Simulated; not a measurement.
**Single-point calculation of TiAl**

The run: single-point calculation of TiAl (interface cell, 20 atoms in the cell). Method and program: DFT, PBEsol, plane waves, PAW, no spin polarisation.

The structure derives from an entry of the Crystallography Open Database.

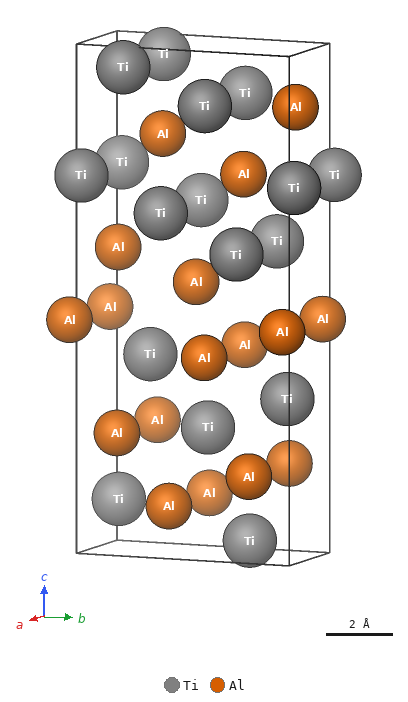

The structure as given in the input (spheres-only view of the cell of the calculation, seen slightly off an axis). An atom can appear more than once, as a periodic image.

Summary:

- outcome: converged
- electrons treated: 150
- free energy: −29987.8466 eV
- Fermi energy: 9.949 eV
- gap on the k-point mesh: none (metallic)
- largest force (length of the vector): 0.020 eV/Å
- hardware: 4 threads of Intel Xeon (Granite Rapids), 192 GiB of memory available, shared host
- wall time: 19 s (CPU time 73 s)
- peak memory: 1.8 GiB

Remarks:

Settings chosen away from the usual ones: scf.occupations.method set to fermi_dirac (from gaussian); scf.occupations.width set to 0.001 (from 0.1).

The input:
```yaml
crystal:
  lattice:
    - [3.1562954283, 0.0, 0.0]
    - [0.0, 7.0576911348, 0.0]
    - [0.0, 0.0, 15.7025299301]
  atoms:
    - { symbol: Ti, position: [0.5, 0.7200286642, 0.0297209228] }
    - { symbol: Ti, position: [0.5, 0.103824553, 0.0965490425] }
    - { symbol: Ti, position: [0.5, 0.5234847615, 0.2471172694] }
    - { symbol: Ti, position: [0.5, 0.8966541643, 0.3121025891] }
    - { symbol: Ti, position: [0.5, 0.2523981719, 0.3843758173] }
    - { symbol: Al, position: [0.0, 0.4347122642, 0.1035162336] }
    - { symbol: Al, position: [0.0, 0.8108124475, 0.1706056683] }
    - { symbol: Al, position: [0.0, 0.1903183638, 0.241072477] }
    - { symbol: Al, position: [0.0, 0.6005335867, 0.3985525186] }
    - { symbol: Al, position: [0.0, -0.0327669773, 0.4579010438] }
    - { symbol: Ti, position: [0.0, 0.2200286642, 0.9598735259] }
    - { symbol: Ti, position: [0.0, 0.603824553, 0.8930454062] }
    - { symbol: Ti, position: [0.0, 0.0234847615, 0.7424771793] }
    - { symbol: Ti, position: [0.0, 0.3966541643, 0.6774918595] }
    - { symbol: Ti, position: [0.0, 0.7523981719, 0.6052186313] }
    - { symbol: Al, position: [0.5, 0.9347122642, 0.8860782151] }
    - { symbol: Al, position: [0.5, 0.3108124475, 0.8189887804] }
    - { symbol: Al, position: [0.5, 0.6903183638, 0.7485219717] }
    - { symbol: Al, position: [0.5, 0.1005335867, 0.59104193] }
    - { symbol: Al, position: [0.5, 0.4672330227, 0.5316934049] }
basis:
  ecutwfc: 420
kpoints:
  mp_grid: { grid: [10, 6, 3] }
hamiltonian:
  xc: pbesol
scf:
  occupations: { method: fermi_dirac, width: 0.001 }
output:
  forces: true
  eigenvalues: true
  stress: true
```

Launch command:
```bash
dft run input.yaml --threads 4 --pin off --max-ram 11264MiB --backend cpu --events-out ev --progress --plain --runs-dir out
```

Output:
```
Engine: dft, x86_64-unknown-linux-gnu
Pseudopotentials: kind: paw
Pseudopotential: Ti, paw, valence charge 12, recommended cutoff 420 eV (normal), Ti.paw
Pseudopotential: Al, paw, valence charge 3, recommended cutoff 420 eV (normal), Al.paw
Functional definition: PBEsol
  exchange = pbesol_x
  correlation = pbesol_c
Crystal: 20 atoms, lattice volume = 349.792 Å³
Basis set: ecut = 420 eV, 6837 PW (Γ), exchange–correlation on 48×96×216 points (8 copies of the dense FFT grid, shifted against one another)
Bands: 95, of which v1, the nominal top of the filled ones, is band 75 counted from 1 (74 counted from 0)
Symmetry: 4 space group operations
Space group: Pmn21 (ITA 31), of the structure as read, at distance tolerance 7.0e-5 Å
k-points: 48 of 180 (time reversal used)
Non-local potential: Ti, projectors of the file, l = 0: 3, l = 1: 2, l = 2: 3, l = 3: 1
Non-local potential: Al, projectors of the file, l = 0: 2, l = 1: 2, l = 2: 1
PAW form: soft (Blöchl's): semilocal exchange-correlation on the pseudo side does not see the compensation charge
PAW frozen core: Ti, regenerated for the run's functional, and the local potential with it (the file was generated under x = pbe(κ = 0.804, μ = 0.2195149727645171), c = pbe(β = 0.06672455060314922))
PAW frozen core: Al, regenerated for the run's functional, and the local potential with it (the file was generated under x = pbe(κ = 0.804, μ = 0.2195149727645171), c = pbe(β = 0.06672455060314922))
PAW one-centre angular grid: Ti, 590 points (default); XC on 64 Gauss nodes
PAW one-centre angular grid: Al, 110 points (default); XC on 64 Gauss nodes
Initial density: superposition of atomic densities (neutral atoms: chi_scale 0, normalization atom), corrected by the library's trained network
Initial wavefunctions: pseudopotential atomic-orbital guess
Functional: x = pbesol(κ = 0.804, μ = 0.12345679012345678), c = pbesol(β = 0.046)
SCF iter   1: F=—  HF=-29987.891023 eV  |F-HF|=—  |Δ(HF+E_count)|=         —  Δρ=7.07e-3  dr2=3.10e-1  ethr=1.77e-3  ⟨swp⟩=6.0  Hψ=18515  notcnv=0  defer=140
preconditioner: auto → Kerker (q_TF=auto, 2.369 Å⁻¹)  [metal: Δε(μ)=0.003 eV  Ē_g=3.635 eV  σ=0.001 eV  W_gap=0.49  n_scr=80 (ndim 8)  ℏωp=16.6 eV  f_vac=0.000  D(μ)=38.99/eV (n_scr^D=548)]
SCF iter   2: F=—  HF=-29987.859201 eV  |F-HF|=—  |Δ(HF+E_count)|=   3.18e-2  Δρ=3.47e-3  dr2=8.55e-2  ethr=2.07e-4  ⟨swp⟩=2.0  Hψ=5613  notcnv=0  defer=620
preconditioner: auto → Resta (q_TF=auto, 2.369 Å⁻¹)  ε∞=22.1  [insulator: Δε(μ)=0.006 eV  Ē_g=3.620 eV  σ=0.001 eV  W_gap=0.57  n_scr=80 (ndim 8)  ℏωp=16.6 eV  f_vac=0.000  D(μ)=28.06/eV (n_scr^D=312)  ε∞_Penn≈22.1]
SCF iter   3: F=—  HF=-29987.846900 eV  |F-HF|=—  |Δ(HF+E_count)|=   1.23e-2  Δρ=6.91e-4  dr2=4.08e-3  ethr=5.70e-5  ⟨swp⟩=2.1  Hψ=5267  notcnv=0  defer=187
automatic band count: iteration 3 solves 86 bands in place of 95: the levels show a gap, and the empty bands left out lie too high to hold charge; the band table lists the bands solved (type scf.n_extra_bands for more)
SCF iter   4: F=—  HF=-29987.846503 eV  |F-HF|=—  |Δ(HF+E_count)|=   3.96e-4  Δρ=2.43e-4  dr2=3.76e-4  ethr=2.72e-6  ⟨swp⟩=2.2  Hψ=4659  notcnv=0  defer=187
SCF iter   5: F=—  HF=-29987.846437 eV  |F-HF|=—  |Δ(HF+E_count)|=   6.66e-5  Δρ=7.55e-5  dr2=4.48e-5  ethr=2.51e-7  ⟨swp⟩=2.1  Hψ=5795  notcnv=0  defer=187
SCF iter   6: F=—  HF=-29987.846604 eV  |F-HF|=—  |Δ(HF+E_count)|=   1.68e-4  Δρ=2.67e-5  dr2=5.34e-6  ethr=2.99e-8  ⟨swp⟩=1.9  Hψ=4887  notcnv=0  defer=187
SCF iter   7: F=—  HF=-29987.846604 eV  |F-HF|=—  |Δ(HF+E_count)|=   5.67e-7  Δρ=7.18e-6  dr2=2.53e-7  ethr=3.56e-9  ⟨swp⟩=2.0  Hψ=4873  notcnv=0  defer=187
SCF iter   8: F=-29987.846604 eV  HF=-29987.846604 eV  |F-HF|=1.01e-8  |Δ(HF+E_count)|=   4.73e-8  Δρ=1.71e-6  dr2=1.57e-8  ethr=6.67e-11  ⟨swp⟩=9.1  Hψ=14769  notcnv=0
SCF 1 converged in 8 iterations: F = -29987.846604 eV  dr2 = 1.57e-8
  greatest PAW one-centre occupation: 0.999 electrons in one spin orbital (limit 2), on the Ti atom at site 11 (counted from 0), in its partial waves of l = 0
```

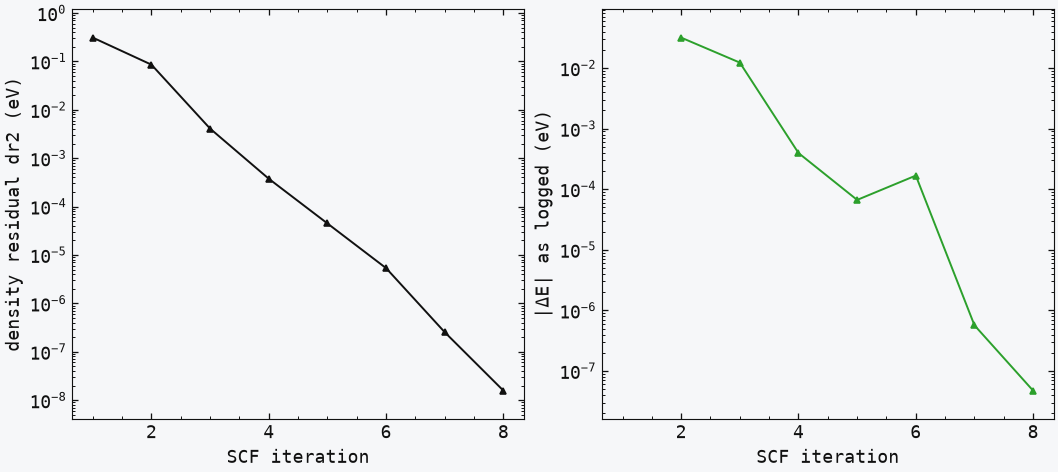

Convergence of the self-consistent field: density residual dr2 and size of the energy change against the SCF iteration. The residual falls at every step.

```
SCF converged after 8 iterations
Free energy (F): -29987.846604 eV
Harris-Foulkes:  -29987.846604 eV  (|F-HF|=1.01e-8)
Internal energy: -29987.846464 eV  (E = F + TS)
E sigma→0 (E₀):  -29987.846534 eV
Entropy (-TS):   -0.000140 eV (-0.007 meV/atom)
Fermi energy:    9.949184 eV
--- Per-component energies (eV) ---
  E_band       = -1800.126184
  E_kinetic    = 2940.614567
  E_local      = -11922.129741  (includes V_loc(G=0)·N_el)
  E_nonlocal   = 204.570531
  E_hartree    = 5110.317620
  E_xc         = -1355.377086
  E_vxc        = -1499.099355  (∫ρ·V_xc dr)
  E_paw        = -14775.328101  (= ΣΔE_a)
  E_vpaw       = -1744.722404  (= ΣTr[D̂ρ^β])
  E_aug_tail   = 0.001130  (compensation charges beyond the density's cutoff)
  E_ewald      = -10192.100617
  E_core_change = 1.585233  (= ΣΔE_core)
  E_smearing   = -0.000140  (= −TS)
  E_closure    = 0.000000  (closes the sum)
  Σ components = -29987.846604   (vs F -29987.846604, Δ=0.00e0)
--- Forces (eV/Å), atoms counted from 1 ---
  atom   1  Ti     0.00000000    -0.01187476    -0.01652620
  atom   2  Ti     0.00000000     0.00739651    -0.01507996
  atom   3  Ti     0.00000000    -0.00138347     0.00081707
  atom   4  Ti     0.00000000     0.00860270     0.01001733
  atom   5  Ti    -0.00000000     0.00232908    -0.01359255
  atom   6  Al     0.00000000     0.00383893     0.00441251
  atom   7  Al     0.00000000    -0.00673002     0.00991216
  atom   8  Al    -0.00000000     0.00047252     0.00076799
  atom   9  Al     0.00000000     0.00326848    -0.00432318
  atom  10  Al     0.00000000    -0.00591967    -0.00287527
  atom  11  Ti     0.00000000    -0.01187476     0.01652620
  atom  12  Ti     0.00000000     0.00739651     0.01507996
  atom  13  Ti     0.00000000    -0.00138347    -0.00081707
  atom  14  Ti    -0.00000000     0.00860270    -0.01001733
  atom  15  Ti    -0.00000000     0.00232908     0.01359255
  atom  16  Al     0.00000000     0.00383893    -0.00441251
  atom  17  Al     0.00000000    -0.00673002    -0.00991216
  atom  18  Al    -0.00000000     0.00047252    -0.00076799
  atom  19  Al     0.00000000     0.00326848     0.00432318
  atom  20  Al    -0.00000000    -0.00591967     0.00287527
  max |Σ_I F_I| component: 5.81e-7 eV/Å
--- Stress (GPa, compression-positive) ---
      -12.952669      -0.000000       0.000000
       -0.000000      -6.153109      -0.000000
        0.000000      -0.000000      -0.011063
  P = ⅓ Tr σ = -6.3723 GPa (-63.723 kbar)
--- Band table (eV; the first three rows and the last of 48) ---
  k-point 0: bands = ["-46.6538", "-46.6322", "-46.6219", "-46.6219", "-46.5878", "-46.5672", "-46.5643", "-46.5643", "-46.4472", "-46.4472", "-23.1919", "-23.1292", "-23.1052", "-23.1031", "-23.0949", "-23.0894", "-23.0529", "-23.0510", "-23.0368", "-23.0351", "-23.0213", "-22.9517", "-22.9366", "-22.9188", "-22.9051", "-22.9051", "-22.9045", "-22.9041", "-22.8523", "-22.8523", "-22.8096", "-22.7997", "-22.7996", "-22.7938", "-22.7906", "-22.7855", "-22.7855", "-22.7582", "-22.6609", "-22.6607", "1.1707", "1.7014", "1.8575", "3.3353", "3.7426", "3.8027", "4.0298", "4.2810", "4.4683", "5.2093", "5.4403", "6.3437", "6.6488", "6.6608", "6.8842", "7.1311", "7.1943", "8.0315", "8.3447", "8.4551", "8.5445", "8.8594", "8.9211", "8.9886", "9.1398", "9.2687", "9.2804", "9.3340", "9.4224", "9.4754", "9.7737", "9.8066", "9.9738", "10.0002", "10.0765", "10.4229", "10.5079", "10.5832", "10.6790", "10.7126", "10.8100", "10.8198", "10.8214", "10.9962", "11.0010", "11.1067"]
  k-point 1: bands = ["-46.6538", "-46.6322", "-46.6219", "-46.6219", "-46.5878", "-46.5672", "-46.5643", "-46.5643", "-46.4472", "-46.4472", "-23.1919", "-23.1292", "-23.1052", "-23.1032", "-23.0949", "-23.0893", "-23.0528", "-23.0511", "-23.0368", "-23.0351", "-23.0213", "-22.9517", "-22.9366", "-22.9188", "-22.9051", "-22.9051", "-22.9045", "-22.9041", "-22.8523", "-22.8523", "-22.8096", "-22.7999", "-22.7993", "-22.7938", "-22.7906", "-22.7855", "-22.7855", "-22.7582", "-22.6609", "-22.6607", "1.2107", "1.5139", "2.0706", "3.1766", "3.6196", "4.0287", "4.0593", "4.2238", "4.4873", "5.3494", "5.4969", "6.1477", "6.2653", "6.5079", "7.2394", "7.3589", "7.5300", "7.9339", "7.9750", "8.2733", "8.7165", "8.8557", "8.9864", "9.0742", "9.1355", "9.2215", "9.2551", "9.3681", "9.4347", "9.4753", "9.7731", "9.8251", "9.9393", "9.9901", "10.0740", "10.4233", "10.5076", "10.5818", "10.6731", "10.7219", "10.7952", "10.8145", "10.8257", "10.9795", "11.0209", "11.0698"]
  k-point 2: bands = ["-46.6527", "-46.6342", "-46.6216", "-46.6215", "-46.5859", "-46.5682", "-46.5648", "-46.5648", "-46.4470", "-46.4470", "-23.1880", "-23.1335", "-23.1040", "-23.1032", "-23.0976", "-23.0906", "-23.0579", "-23.0570", "-23.0290", "-23.0276", "-23.0145", "-22.9558", "-22.9355", "-22.9202", "-22.9080", "-22.9078", "-22.9048", "-22.9048", "-22.8529", "-22.8528", "-22.8084", "-22.7976", "-22.7976", "-22.7947", "-22.7881", "-22.7852", "-22.7852", "-22.7601", "-22.6615", "-22.6614", "1.2556", "1.7834", "1.9343", "3.0485", "3.4382", "3.5082", "4.0207", "4.2961", "4.7562", "5.3832", "5.8368", "6.0278", "6.4352", "6.8028", "6.9918", "7.2640", "7.7022", "7.8094", "8.1884", "8.6699", "8.6903", "8.8283", "8.8316", "8.9566", "9.0455", "9.2650", "9.2686", "9.4078", "9.4604", "9.5306", "9.6546", "9.7461", "9.9322", "9.9530", "10.1012", "10.4297", "10.5239", "10.5904", "10.7100", "10.7130", "10.7964", "10.8222", "10.8236", "10.9351", "10.9858", "11.1895"]
  k-point 47: bands = ["-46.6054", "-46.6054", "-46.6049", "-46.6049", "-46.5844", "-46.5844", "-46.5507", "-46.5507", "-46.4312", "-46.4312", "-23.1554", "-23.1554", "-23.1142", "-23.1142", "-23.0929", "-23.0929", "-23.0809", "-23.0809", "-23.0742", "-23.0742", "-23.0434", "-23.0434", "-23.0252", "-23.0252", "-22.9970", "-22.9970", "-22.9809", "-22.9809", "-22.9485", "-22.9485", "-22.8987", "-22.8987", "-22.8394", "-22.8394", "-22.8192", "-22.8192", "-22.7752", "-22.7752", "-22.6484", "-22.6484", "4.8030", "4.8030", "4.9396", "4.9396", "5.0591", "5.0591", "5.7914", "5.7914", "6.3405", "6.3405", "6.4621", "6.4621", "6.8442", "6.8442", "7.4149", "7.4149", "7.5456", "7.5456", "7.7192", "7.7192", "8.0306", "8.0306", "8.3422", "8.3422", "8.4354", "8.4354", "8.7389", "8.7389", "9.1378", "9.1378", "9.3314", "9.3314", "9.5710", "9.5710", "9.8476", "9.8476", "9.9634", "9.9634", "10.2088", "10.2088", "10.3507", "10.3507", "10.5907", "10.5907", "10.7994", "10.7994"]
```
